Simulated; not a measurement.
Run report: AlN, single-point calculation

- system: AlN (2 atoms in the cell)
- method: DFT r2SCAN, scalar-relativistic, plane waves, PAW, no spin polarisation

The structure derives from a Materials Project entry. It belongs to a series of runs on one base structure; here: atom 2 (N) moved by (-0.600, -0.600) A along x and y. Figures and captions count atoms from 1; the log counts them from 0 in places.

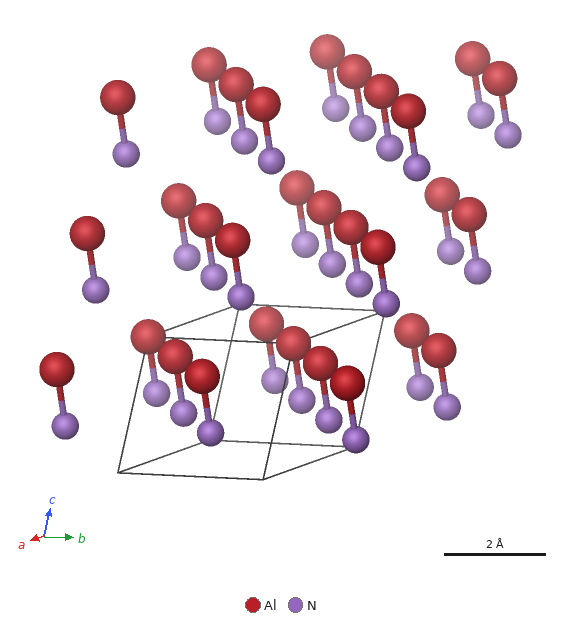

*The input geometry (ball-and-stick view of the cell 2 times as large as that of the calculation, set on its symmetry axes, repeated 2 × 2 × 3, seen slightly off an axis). An atom can appear more than once, as a periodic image.*

## Input
```yaml
crystal:
  lattice:
    - [0.0, 2.1839935596, 2.1839935596]
    - [2.1839935596, 0.0, 2.1839935596]
    - [2.1839935596, 2.1839935596, 0.0]
  atoms:
    - { symbol: Al, position: [0.0, 0.0, 0.0] }
    - { symbol: "N", position: [0.75, 0.75, 0.4752739151] }
basis:
  ecutwfc: 500
kpoints:
  mp_grid: { grid: [10, 10, 10] }
hamiltonian:
  xc: r2scan
scf:
  occupations: { method: gaussian, width: 0.05 }
output:
  forces: true
  stress: true
  eigenvalues: true
  write_density: true
  write_potential: true
  elf: true
  volumetric_format: npy
```

Launch command:
```bash
dft run input.yaml --threads 1 --pin off --max-ram 2560MiB --backend cpu --events-out ev --progress --plain --runs-dir out
```

## What the program printed
```
Engine: dft, aarch64-unknown-linux-gnu
Pseudopotentials: kind: paw
Pseudopotential: Al, paw, valence charge 3, recommended cutoff 500 eV (meta_gga), Al.paw
Pseudopotential: N, paw, valence charge 5, recommended cutoff 500 eV (meta_gga), N.paw
Functional definition: r2SCAN
  parameter k0 = 0.174
  parameter k1 = 0.065
  parameter a1 = 4.9479
  exchange = r2scan_x(k0 = k0, k1 = k1, a1 = a1)
  correlation = r2scan_c
Crystal: 2 atoms, lattice volume = 20.835 Å³
Basis set: ecut = 500 eV, 531 PW (Γ), exchange–correlation on 96×96×96 points (64 copies of the dense FFT grid, shifted against one another)
Bands: 8, of which v1, the nominal top of the filled ones, is band 4 counted from 1 (3 counted from 0)
Symmetry: 2 space group operations
Space group: Cm (ITA 8), of the structure as read, at distance tolerance 2.8e-5 Å
k-points: 282 of 1000 (time reversal used)
Non-local potential: Al, projectors of the file, l = 0: 2, l = 1: 2, l = 2: 1
Non-local potential: N, projectors of the file, l = 0: 2, l = 1: 2, l = 2: 1
PAW form: soft (Blöchl's): semilocal exchange-correlation on the pseudo side does not see the compensation charge
PAW frozen core: Al, regenerated for the run's functional (the file was generated under x = pbe(κ = 0.804, μ = 0.2195149727645171), c = pbe(β = 0.06672455060314922))
PAW frozen core: N, regenerated for the run's functional (the file was generated under x = pbe(κ = 0.804, μ = 0.2195149727645171), c = pbe(β = 0.06672455060314922))
PAW one-centre angular grid: Al, 302 points (default); XC on 160 Gauss nodes
PAW one-centre angular grid: N, 302 points (default); XC on 160 Gauss nodes
Initial density: superposition of atomic densities (neutral atoms: chi_scale 0, normalization atom), corrected by the library's trained network
Initial wavefunctions: pseudopotential atomic-orbital guess
Functional: x = r2scan, c = r2scan; τ floored in thin density (d = 2e-4 eV/Å³)
SCF iter   1: F=—  HF=-920.369540 eV  |F-HF|=—  |Δ(HF+E_count)|=         —  Δρ=1.80e-2  dr2=6.03e-2  dr2_τ=4.11e-1  ethr=1.77e-3  ⟨swp⟩=5.9  Hψ=19112  notcnv=0
preconditioner: auto → none  [insulator: Δε(μ)=3.249 eV  Ē_g=15.879 eV  σ=0.050 eV  W_gap=1.00  n_scr=0 (ndim 8)  ℏωp=23.0 eV  f_vac=0.000  D(μ)=0.00/eV (n_scr^D=0)  ε∞_Penn≈3.1]
SCF iter   2: F=—  HF=-920.414342 eV  |F-HF|=—  |Δ(HF+E_count)|=   4.48e-2  Δρ=9.13e-3  dr2=6.43e-3  dr2_τ=2.34e-3  ethr=7.54e-4  ⟨swp⟩=2.0  Hψ=6768  notcnv=0
SCF iter   3: F=—  HF=-920.415793 eV  |F-HF|=—  |Δ(HF+E_count)|=   1.45e-3  Δρ=4.14e-3  dr2=1.58e-3  dr2_τ=1.91e-4  ethr=8.04e-5  ⟨swp⟩=3.0  Hψ=4186  notcnv=0
SCF iter   4: F=—  HF=-920.416363 eV  |F-HF|=—  |Δ(HF+E_count)|=   5.70e-4  Δρ=1.62e-3  dr2=1.98e-4  dr2_τ=1.70e-5  ethr=1.97e-5  ⟨swp⟩=1.0  Hψ=2298  notcnv=0
SCF iter   5: F=—  HF=-920.416482 eV  |F-HF|=—  |Δ(HF+E_count)|=   1.19e-4  Δρ=3.95e-4  dr2=1.11e-5  dr2_τ=9.50e-7  ethr=2.48e-6  ⟨swp⟩=2.0  Hψ=3077  notcnv=0
SCF iter   6: F=—  HF=-920.416490 eV  |F-HF|=—  |Δ(HF+E_count)|=   8.21e-6  Δρ=8.25e-5  dr2=8.87e-7  dr2_τ=7.38e-8  ethr=1.38e-7  ⟨swp⟩=2.4  Hψ=3359  notcnv=0
SCF iter   7: F=-920.416490 eV  HF=-920.416490 eV  |F-HF|=3.11e-9  |Δ(HF+E_count)|=   2.11e-7  Δρ=9.16e-6  dr2=1.00e-8  dr2_τ=6.35e-10  ethr=1.25e-9  ⟨swp⟩=9.8  Hψ=16156  notcnv=0
SCF 1 converged in 7 iterations: F = -920.416490 eV  dr2 = 1.00e-8
  greatest PAW one-centre occupation: 0.820 electrons in one spin orbital (limit 2), on the N atom at site 1 (counted from 0), in its partial waves of l = 0
SCF converged after 7 iterations
Free energy (F): -920.416490 eV
Harris-Foulkes:  -920.416490 eV  (|F-HF|=3.11e-9)
Internal energy: -920.416490 eV  (E = F + TS)
E sigma→0 (E₀):  -920.416490 eV
Fermi energy:    9.019691 eV
--- Per-component energies (eV) ---
  E_band       = 11.671831
  E_kinetic    = 168.881358
  E_local      = -251.812038  (includes V_loc(G=0)·N_el)
  E_nonlocal   = 61.851225
  E_hartree    = 86.716214
  E_xc         = -99.779218
  E_vxc        = -120.412759  (∫ρ·V_xc dr)
  E_paw        = -605.688649  (= ΣΔE_a)
  E_vpaw       = -26.839408  (= ΣTr[D̂ρ^β])
  E_aug_tail   = 0.000016  (compensation charges beyond the density's cutoff)
  E_vtau       = 6.572201  (kinetic-family band-sum trace: ∫τ·v_τ [+ j·A + Jᵃ·Aᵃ] dr)
  E_ewald      = -280.495725
  E_core_change = -0.089673  (= ΣΔE_core)
  E_smearing   = -0.000000  (= −TS)
  E_closure    = 0.000000  (closes the sum)
  Σ components = -920.416490   (vs F -920.416490, Δ=0.00e0)
--- Forces (eV/Å), atoms counted from 1 ---
  atom   1  Al   -16.37819294   -16.37819294    34.60293908
  atom   2  N     16.37819339    16.37819339   -34.60298010
  max |Σ_I F_I| component: 4.10e-5 eV/Å
--- Stress (GPa, compression-positive) ---
       37.493722      60.848345    -110.998090
       60.848345      37.493722    -110.998090
     -110.998284    -110.998284     269.221314
  P = ⅓ Tr σ = 114.7363 GPa (1147.363 kbar)
--- Band table (eV; the first three rows and the last of 282) ---
  k-point 0: bands = ["-9.0026", "5.6600", "6.3582", "7.3912", "10.6702", "20.0816", "20.9076", "21.0903"]
  k-point 1: bands = ["-8.8540", "5.1082", "6.3381", "7.2917", "11.1234", "19.5377", "20.3759", "21.4126"]
  k-point 2: bands = ["-8.4334", "3.8440", "6.2886", "7.0993", "12.0011", "17.9720", "20.8125", "20.9422"]
  k-point 281: bands = ["-7.1706", "1.2675", "5.5379", "5.9208", "14.2325", "16.5857", "18.0224", "19.8804"]
```

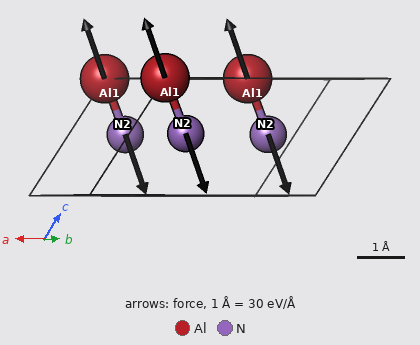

*Forces on the atoms as black arrows (ball-and-stick view of the cell 2 times as large as that of the calculation, set on its symmetry axes, seen at an oblique angle; atoms are numbered from 1 in the order of the input).*

The largest act on N2 (41.64 eV/Å); Al1 (41.64 eV/Å). The geometry is not a stationary point of this energy.

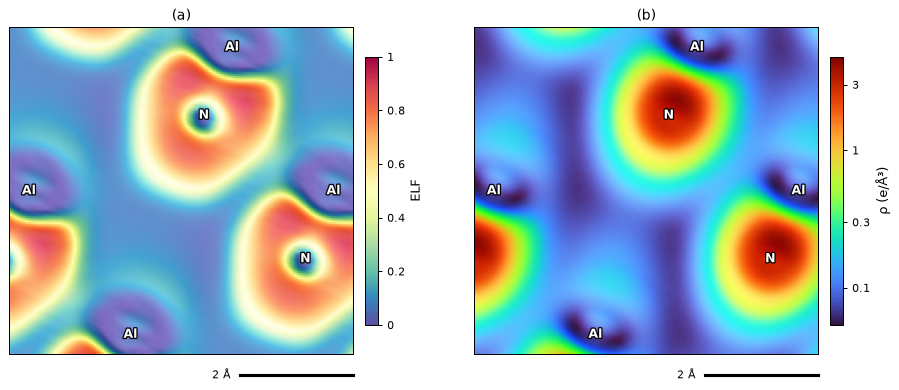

*(a) electron localisation function; (b) valence electron density on the (010) plane of the conventional cell.*

The section cuts through Al and N sites. Al–N (1.29 Å): ρ at the midpoint is about 1.7 e/Å³; the ELF is about 0.75 at the midpoint. Away from the nuclei the density in this plane falls to 0.06 e/Å³ at its lowest. In a PAW calculation such maps are meaningful between the atoms, not at the nuclei.

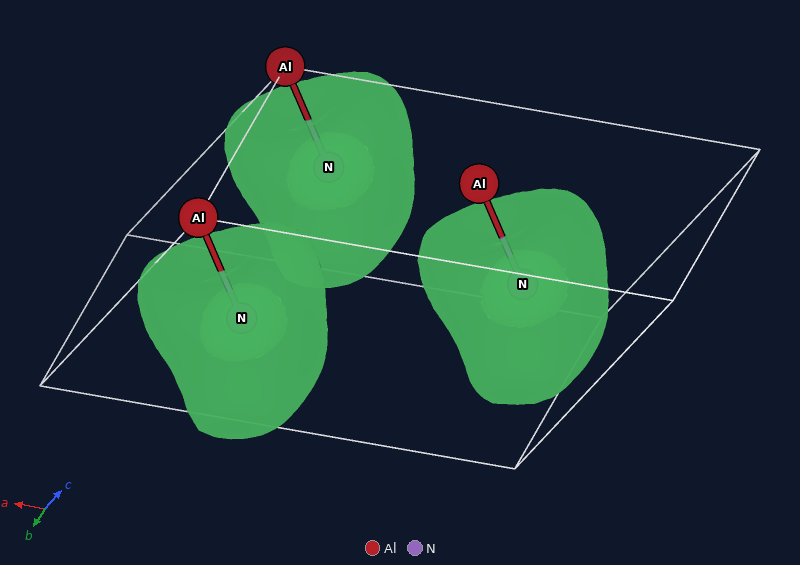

*Isosurface of the ELF at 0.7 (green), seen at an oblique angle. Core shells and regions of very low density are left out. Sticks mark near contacts. The outline is the cell set on symmetry axes.*

Profiles from the grid: Al–N (1.29 Å): the ELF is about 0.75 at the midpoint.

## Summary

| quantity | value |
| --- | --- |
| outcome | converged |
| space group (tolerance 0.01 Å) | Cm (8) |
| electrons treated | 8 |
| free energy | −920.4165 eV |
| Fermi energy | 9.020 eV |
| gap on the k-point mesh | 3.26 eV |
| pressure | 114.74 GPa |
| largest force (length of the vector) | 41.640 eV/Å |
| hardware | 1 thread of Arm Neoverse V2, 24 GiB of memory available, shared host |
| wall time | 13 s |
| peak memory | 0.42 GiB |
